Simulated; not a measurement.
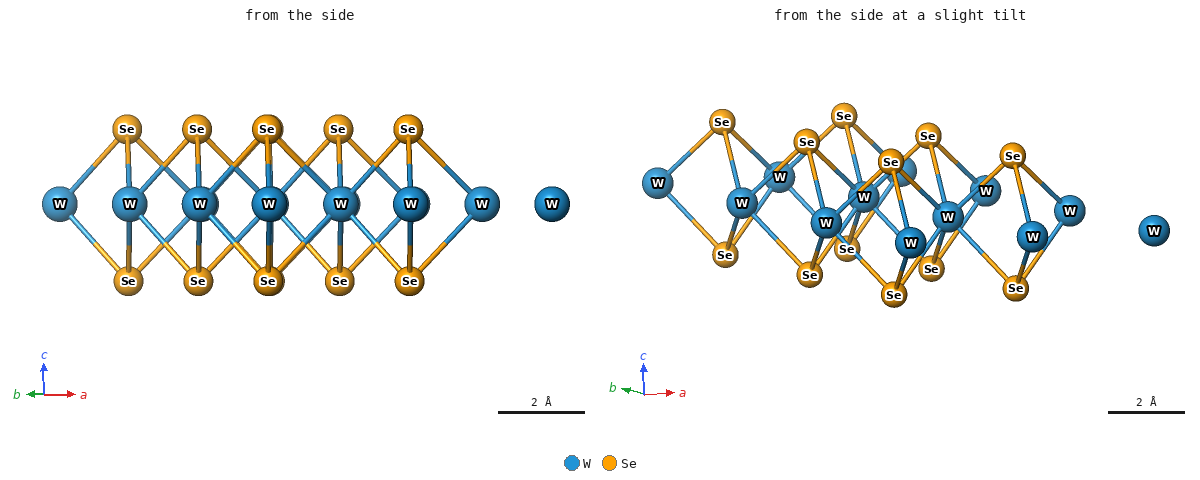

A ball-and-stick picture of a periodic sheet, seen from the side and from the side at a slight tilt. The surface normal points up in side views; the vacuum is left out. 2×3 cells are drawn in the plane, with atoms at the edges repeated.

The cell holds 1 W, 2 Se.

How is each face terminated?

Answer. The top face ends in Se, the bottom face in Se. The two faces are alike.

What height do the atoms span?

Answer. About 3.6 Å from the lowest to the highest atom.

Give the sequence of planes from the top.

Answer. Three planes: Se / W / Se.

Describe the bonded network.

Answer. The neighbours of W are six Se in a distorted trigonal prismatic arrangement at about 2.5 to 2.7 Å. The Se atoms are each bonded to three W in a trigonal pyramidal arrangement at about 2.5 to 2.7 Å. Not all metal-metal contacts are counted. The bonds build WSe2 layers parallel to the surface.

Starting structure: a structure listed in the Materials Project. The cell was then strained or its atoms displaced on purpose. It went into a calculation with the program.

At this level of theory the run's own cell isn't at rest (forces up to 2.1 eV/Å), so its distances can differ from those at equilibrium, the more so the softer the solid.

Time and hardware: the r2SCAN single point behind this (3 atoms in its input) took 3.1 min of wall time on one thread of Intel Xeon at 2.5 GHz (Skylake/Cascade Lake), with a peak memory of 1.1 GiB. Command: `dft run input.yaml --threads 1 --pin off --max-ram 2560MiB --backend cpu --events-out ev --progress --plain --runs-dir out`. The host was shared with other jobs. The program was a development build.
